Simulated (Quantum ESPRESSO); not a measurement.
# Phonon dispersion of LiF by LDA and PBE

Griceite (LiF, space group Fm3̄m, No. 225). Each set was computed in Quantum ESPRESSO at the lattice constants that its functional gives at zero pressure. Both runs share their settings: phonons by linear response on a 4 × 4 × 4 mesh of wavevectors (a plane-wave cutoff of 1252 eV and 12 × 12 × 12 k-points).

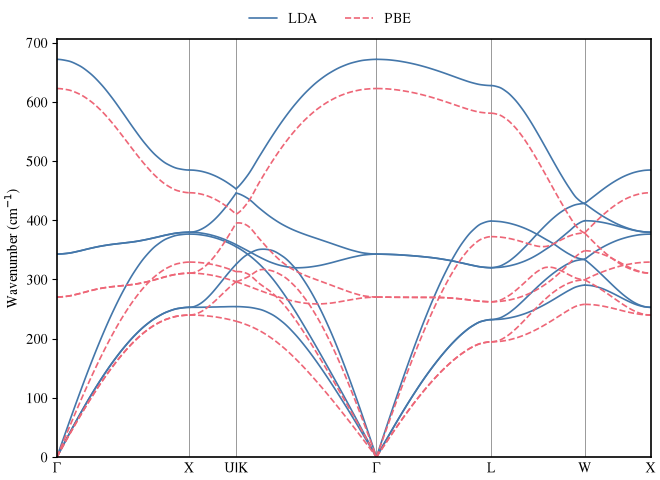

```
functional  lattice constants  highest frequency on the path
       LDA        a = 3.905 Å                       672 cm⁻¹
       PBE        a = 4.061 Å                       623 cm⁻¹
```

The larger the cell, the lower the top of the spectrum: from LDA to PBE the volume grows by 12.5 % and the highest frequency falls by 7.3 %. At X the lowest branch lies at 253 cm⁻¹ (LDA) and 240 cm⁻¹ (PBE).

Wall times in the study that this comes from, which may hold more runs than are used here (LiF, 2 atoms, k-mesh 12×12×12, cutoff 92 Ry), on shared hosts:

| program | run | level | q-mesh | hardware | wall time |
| --- | --- | --- | --- | --- | --- |
| Quantum ESPRESSO's pw.x | SCF | LDA | – | 4 MPI ranks of Arm Neoverse V2 | 2.4 s |
| Quantum ESPRESSO's ph.x | phonons by linear response | LDA | 4×4×4 | 4 MPI ranks of Arm Neoverse V2 | 13 min |
| Quantum ESPRESSO's matdyn.x | phonon dispersion | LDA | 4×4×4 | 1 thread of Arm Neoverse V2 | 0.5 s |
| Quantum ESPRESSO's pw.x | SCF | PBE | – | 4 MPI ranks of Intel Xeon Platinum 8375C at 2.90GHz (Ice Lake) | 4.6 s |
| Quantum ESPRESSO's ph.x | phonons by linear response | PBE | 4×4×4 | 4 MPI ranks of Intel Xeon Platinum 8375C at 2.90GHz (Ice Lake) | 21 min |
| Quantum ESPRESSO's matdyn.x | phonon dispersion | PBE | 4×4×4 | 1 thread of Intel Xeon Platinum 8375C at 2.90GHz (Ice Lake) | 0.72 s |

Each time is that of one step. Some steps read the files of earlier runs, which need not all be listed here.

[This study's Quantum ESPRESSO runs used version 7.5.]
